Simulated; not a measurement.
# GePH₃ (triplet): one geometry, many settings at a displaced geometry (v1)

What do other methods and options give for GePH₃ (triplet) at this geometry, and how long do they take?

Method: the settings change from run to run; program: unnamed code, Gaussian basis.

22 further runs of the same task are left out: 5 that didn't finish, 17 set aside as unsound or not needed. Runs told in other sessions of the task aren't counted.

**1. The system**

The geometry is a PBE0/def2-TZVP stationary point (not a proven minimum) with its atoms shifted at random (size 0.040 Å). No spin-orbit coupling is included. The filled d shell of Ge may be among the frozen orbitals whatever the setting's name suggests.

5 atoms, charge 0, spin multiplicity 3.

Atoms are counted from 1 here; the program's logs count them from 0.

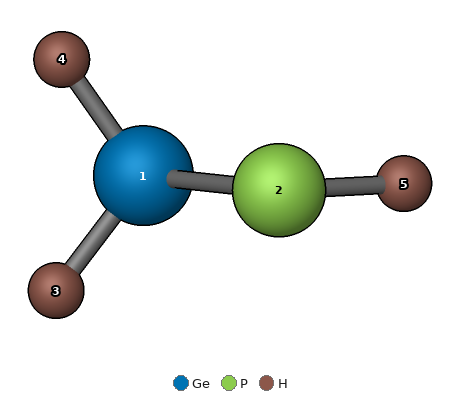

The structure; germanium blue, phosphorus green, hydrogen brown; atoms are numbered from 1 in the order of the file.

**2. CASSCF(2,7)/6-31G**

in.yaml

```yaml
crystal:
  periodic: [false, false, false]
  atoms:
    - {symbol: Ge, position_ang: [-0.050799, 0.004499, 0.688580]}
    - {symbol: P, position_ang: [0.120778, -0.011643, -1.631750]}
    - {symbol: H, position_ang: [0.716741, -1.199969, 1.208466]}
    - {symbol: H, position_ang: [0.613949, 1.232495, 1.238267]}
    - {symbol: H, position_ang: [-1.381225, 0.001023, -1.927885]}
basis:
  gaussian: {orbitals: 6-31G}
magnetization: {spin_polarized: false, initial_magnetization: 2}
correlation: {active_space: {window: {electrons: 2, orbitals: 7}}}
output: {forces: true}
```

Command:

```bash
dft run in.yaml --threads 1 --pin off --events-out ev --progress --plain --max-ram 2393MiB
```

Standard output:

```text
Functional definition: HF
  name "HF"
  cite "Fock, Z. Phys. 61, 126 (1930) doi:10.1007/BF01340294"
  parent pbe
  exchange = exact_x
  correlation = 0
486 factors; integrals over basis functions are off by at most 4.4e-4 eV
mean field evaluation 1: about -65779.7886 eV, gradient 8.9e0 eV
mean field evaluation 2: about -65779.8628 eV, gradient 9.0e0 eV
mean field evaluation 4: about -65780.6003 eV, gradient 1.5e0 eV
mean field evaluation 8: about -65780.6102 eV, gradient 3.3e-3 eV
mean field -65780.61023794 eV, -2417.3928385451 hartree, gradient 1.6e-6 eV, S^2 2.000000; 0 other end points of the search recorded, 0 dependent functions left out
reference -65780.61023794 eV, -2417.3928385451 hartree; 26, 24 occupied and 22, 24 virtual orbitals, 486 factors
state -65780.62185024 eV, -2417.3932652896 hartree
the calculation of the forces begins
Total energy: -65780.62185024 eV, -2417.3932652896 hartree
Atom 0 at    -0.050799     0.004499     0.688580 Å, force    -0.318535    -0.344615     0.362649 eV/Å
Atom 1 at     0.120778    -0.011643    -1.631750 Å, force    -1.620332     0.051871    -1.065095 eV/Å
Atom 2 at     0.716741    -1.199969     1.208466 Å, force     0.121320    -0.370068     0.216368 eV/Å
Atom 3 at     0.613949     1.232495     1.238267 Å, force     0.272666     0.684882     0.297666 eV/Å
Atom 4 at    -1.381225     0.001023    -1.927885 Å, force     1.544881    -0.022069     0.188412 eV/Å
Dipole moment:    -0.192618     0.012613     0.234322 e Å
```

Run time: 11 s. Hardware: 1 thread of Arm Neoverse V1, shared host.

From the report: 49 determinants; active occupations 1.00, 1.00, 0.00, 0.00, 0.00, 0.00, 0.00.

**3. CCSD on ROHF/6-31G**

in.yaml: that of step 2 with these lines changed.

```diff
@@ -11,3 +11,3 @@
 magnetization: {spin_polarized: false, initial_magnetization: 2}
-correlation: {active_space: {window: {electrons: 2, orbitals: 7}}}
-output: {forces: true}
+correlation: {method: ccsd, electrons: outside_noble_gas}
+scf: {lower_state_search: off}
```

Same command.

Standard output:

```text
Functional definition: HF
  name "HF"
  cite "Fock, Z. Phys. 61, 126 (1930) doi:10.1007/BF01340294"
  parent pbe
  exchange = exact_x
  correlation = 0
these checks for a lower state are left out or cut short: stability, starts, cluster_reference, orbital_swaps, neighbouring_geometries, increment
486 factors; integrals over basis functions are off by at most 4.4e-4 eV
mean field evaluation 1: about -65779.7886 eV, gradient 8.9e0 eV
mean field evaluation 2: about -65779.8628 eV, gradient 9.0e0 eV
mean field evaluation 4: about -65780.6003 eV, gradient 1.5e0 eV
mean field evaluation 8: about -65780.6102 eV, gradient 3.3e-3 eV
mean field -65780.61023794 eV, -2417.3928385451 hartree, gradient 1.6e-6 eV, S^2 2.000000; 0 other end points of the search recorded, 0 dependent functions left out
19 core orbitals not correlated: weight in the atoms' cores, before any rotation towards them, 0.998 or more for the frozen orbitals, at most 0.001 for the correlated occupied ones
reference -65780.61023794 eV, -2417.3928385451 hartree; 7, 5 occupied and 22, 24 virtual orbitals, 486 factors
second order -2.38826734 eV of doubles, -0.03394017 eV of singles
cycle   1  -2.94508068 eV  change   -5.2e-1 eV  update   6.9e-2
cycle   2  -3.20660374 eV  change   -2.6e-1 eV  update   3.0e-2
cycle   3  -3.22818189 eV  change   -2.2e-2 eV  update   9.9e-3
cycle   4  -3.22731684 eV  change    8.7e-4 eV  update   4.6e-3
cycle   5  -3.22814920 eV  change   -8.3e-4 eV  update   2.1e-3
cycle   6  -3.22787626 eV  change    2.7e-4 eV  update   6.3e-4
cycle   7  -3.22801061 eV  change   -1.3e-4 eV  update   2.5e-4
cycle   8  -3.22804347 eV  change   -3.3e-5 eV  update   1.1e-4
cycle   9  -3.22798074 eV  change    6.3e-5 eV  update   4.2e-5
cycle  10  -3.22799132 eV  change   -1.1e-5 eV  update   1.8e-5
cycle  11  -3.22799210 eV  change   -7.8e-7 eV  update   8.3e-6
Total energy: -65783.83823004 eV, -2417.5114650668 hartree
Checks for a lower state left out: stability, starts, cluster_reference, orbital_swaps, neighbouring_geometries, increment
```

Run time: 0.78 s. Hardware: 1 thread of Arm Neoverse V1, shared host.

From the report: correlation -3.2280 eV; T1 0.020; largest double amplitude 0.07.

**4. CISD/cc-pVDZ**

in.yaml: that of step 3 with these lines changed.

```diff
@@ -9,5 +9,5 @@
 basis:
-  gaussian: {orbitals: 6-31G}
+  gaussian: {orbitals: cc-pVDZ}
 magnetization: {spin_polarized: false, initial_magnetization: 2}
-correlation: {method: ccsd, electrons: outside_noble_gas}
+correlation: {active_space: {ras: {orbitals: [10, 2, 34], electrons: 22, max_holes: 2, max_particles: 2}, fixed_orbitals: true}}
 scf: {lower_state_search: off}
```

Same command.

Standard output:

```text
Functional definition: HF
  name "HF"
  cite "Fock, Z. Phys. 61, 126 (1930) doi:10.1007/BF01340294"
  parent pbe
  exchange = exact_x
  correlation = 0
these checks for a lower state are left out or cut short: stability, starts, cluster_reference, orbital_swaps, neighbouring_geometries, increment
649 factors; integrals over basis functions are off by at most 1.3e-3 eV
mean field evaluation 1: about -65789.7089 eV, gradient 9.5e0 eV
mean field evaluation 2: about -65789.7210 eV, gradient 9.5e0 eV
mean field evaluation 4: about -65790.6095 eV, gradient 8.5e-1 eV
mean field evaluation 8: about -65790.6183 eV, gradient 2.7e-1 eV
mean field -65790.61962338 eV, -2417.7606766755 hartree, gradient 3.7e-6 eV, S^2 2.000000; 0 other end points of the search recorded, 0 dependent functions left out
reference -65790.61962338 eV, -2417.7606766755 hartree; 26, 24 occupied and 34, 36 virtual orbitals, 649 factors
state -65796.73403641 eV, -2417.9853772100 hartree
Total energy: -65796.73403641 eV, -2417.9853772100 hartree
Checks for a lower state left out: stability, starts, cluster_reference, orbital_swaps, neighbouring_geometries, increment
```

Run time: 36 s. Hardware: 1 thread of Arm Neoverse V1, shared host; peak memory 0.27 GiB.

From the report: 973,836 determinants.

**5. HF (ROHF)/cc-pVDZ**

in.yaml: that of step 4 with these lines changed.

```diff
@@ -11,3 +11,4 @@
 magnetization: {spin_polarized: false, initial_magnetization: 2}
-correlation: {active_space: {ras: {orbitals: [10, 2, 34], electrons: 22, max_holes: 2, max_particles: 2}, fixed_orbitals: true}}
-scf: {lower_state_search: off}
+hamiltonian: {xc: hf, pseudopotentials: {relativity: none}}
+scf: {lower_state_search: light}
+output: {forces: true, orbitals: {seedname: orbitals}}
```

Same command.

Standard output:

```text
Functional definition: HF
  name "HF"
  cite "Fock, Z. Phys. 61, 126 (1930) doi:10.1007/BF01340294"
  parent pbe
  exchange = exact_x
  correlation = 0
649 factors; integrals over basis functions are off by at most 1.3e-3 eV
mean field evaluation 1: about -65789.7089 eV, gradient 9.5e0 eV
mean field evaluation 2: about -65789.7210 eV, gradient 9.5e0 eV
mean field evaluation 4: about -65790.6095 eV, gradient 8.5e-1 eV
mean field evaluation 8: about -65790.6183 eV, gradient 2.7e-1 eV
mean field -65790.61962338 eV, -2417.7606766755 hartree, gradient 1.9e-5 eV, S^2 2.000000; 0 other end points of the search recorded, 0 dependent functions left out
the calculation of the forces begins
reference -65790.61962338 eV, -2417.7606766755 hartree; 26, 24 occupied and 34, 36 virtual orbitals, 649 factors
Total energy: -65790.61962338 eV, -2417.7606766755 hartree
Atom 0 at    -0.050799     0.004499     0.688580 Å, force    -0.391626    -0.358010    -0.191324 eV/Å
Atom 1 at     0.120778    -0.011643    -1.631750 Å, force    -1.900569     0.053548    -0.736806 eV/Å
Atom 2 at     0.716741    -1.199969     1.208466 Å, force     0.126738    -0.382325     0.215848 eV/Å
Atom 3 at     0.613949     1.232495     1.238267 Å, force     0.280038     0.708380     0.303242 eV/Å
Atom 4 at    -1.381225     0.001023    -1.927885 Å, force     1.885419    -0.021592     0.409040 eV/Å
Dipole moment:    -0.144455     0.010016     0.122386 e Å
```

Wall time 1.3 s (1 thread of Arm Neoverse V1, shared host).

**6. CASCI(6,5)/STO-3G**

in.yaml: that of step 5 with these lines changed.

```diff
@@ -9,6 +9,5 @@
 basis:
-  gaussian: {orbitals: cc-pVDZ}
+  gaussian: {orbitals: STO-3G}
 magnetization: {spin_polarized: false, initial_magnetization: 2}
-hamiltonian: {xc: hf, pseudopotentials: {relativity: none}}
-scf: {lower_state_search: light}
-output: {forces: true, orbitals: {seedname: orbitals}}
+hamiltonian: {pseudopotentials: {relativity: none}}
+correlation: {active_space: {window: {electrons: 6, orbitals: 5}, fixed_orbitals: true}}
```

Same command.

Standard output:

```text
Functional definition: HF
  name "HF"
  cite "Fock, Z. Phys. 61, 126 (1930) doi:10.1007/BF01340294"
  parent pbe
  exchange = exact_x
  correlation = 0
311 factors; integrals over basis functions are off by at most 2.9e-5 eV
mean field evaluation 1: about -65044.2076 eV, gradient 5.9e0 eV
mean field evaluation 2: about -65044.2208 eV, gradient 5.9e0 eV
mean field evaluation 4: about -65044.6689 eV, gradient 3.8e-1 eV
mean field evaluation 8: about -65044.6711 eV, gradient 1.4e-6 eV
mean field -65044.67114606 eV, -2390.3475757559 hartree, gradient 3.0e-6 eV, S^2 2.000000; 0 other end points of the search recorded, 0 dependent functions left out
reference -65044.67114606 eV, -2390.3475757559 hartree; 26, 24 occupied and 4, 6 virtual orbitals, 311 factors
state -65044.98019156 eV, -2390.3589329687 hartree
Total energy: -65044.98019156 eV, -2390.3589329687 hartree
```

It took 0.18 s on 1 thread of Arm Neoverse V1, shared host.

From the report: 100 determinants; active occupations 2.00, 1.98, 1.00, 1.00, 0.02.

**7. MP2 on UHF/cc-pVDZ**

in.yaml: that of step 6 with these lines changed.

```diff
@@ -9,5 +9,4 @@
 basis:
-  gaussian: {orbitals: STO-3G}
-magnetization: {spin_polarized: false, initial_magnetization: 2}
-hamiltonian: {pseudopotentials: {relativity: none}}
-correlation: {active_space: {window: {electrons: 6, orbitals: 5}, fixed_orbitals: true}}
+  gaussian: {orbitals: cc-pVDZ}
+magnetization: {spin_polarized: true, initial_magnetization: 2}
+correlation: {method: mp2, electrons: outside_noble_gas}
```

Same command.

Standard output:

```text
Functional definition: HF
  name "HF"
  cite "Fock, Z. Phys. 61, 126 (1930) doi:10.1007/BF01340294"
  parent pbe
  exchange = exact_x
  correlation = 0
649 factors; integrals over basis functions are off by at most 1.3e-3 eV
mean field evaluation 1: about -65789.7271 eV, gradient 8.0e0 eV
mean field evaluation 2: about -65789.7394 eV, gradient 8.0e0 eV
mean field evaluation 4: about -65790.7497 eV, gradient 9.3e-1 eV
mean field evaluation 8: about -65790.7748 eV, gradient 8.3e-2 eV
mean field -65790.77519314 eV, -2417.7663937587 hartree, gradient 3.5e-6 eV, S^2 2.019028; 0 other end points of the search recorded, 0 dependent functions left out
19 core orbitals not correlated: weight in the atoms' cores, before any rotation towards them, 0.999 or more for the frozen orbitals, at most 0.000 for the correlated occupied ones
reference -65790.77519314 eV, -2417.7663937587 hartree; 7, 5 occupied and 34, 36 virtual orbitals, 649 factors
second order -4.92188031 eV of doubles, -0.00000000 eV of singles
Total energy: -65795.69707345 eV, -2417.9472695239 hartree
```

Wall time 1 s (1 thread of Arm Neoverse V1, shared host).

From the report: ⟨S²⟩ of the determinant 2.019 (pure triplet: 2.00).

(Part 1 of 2 ends here.)
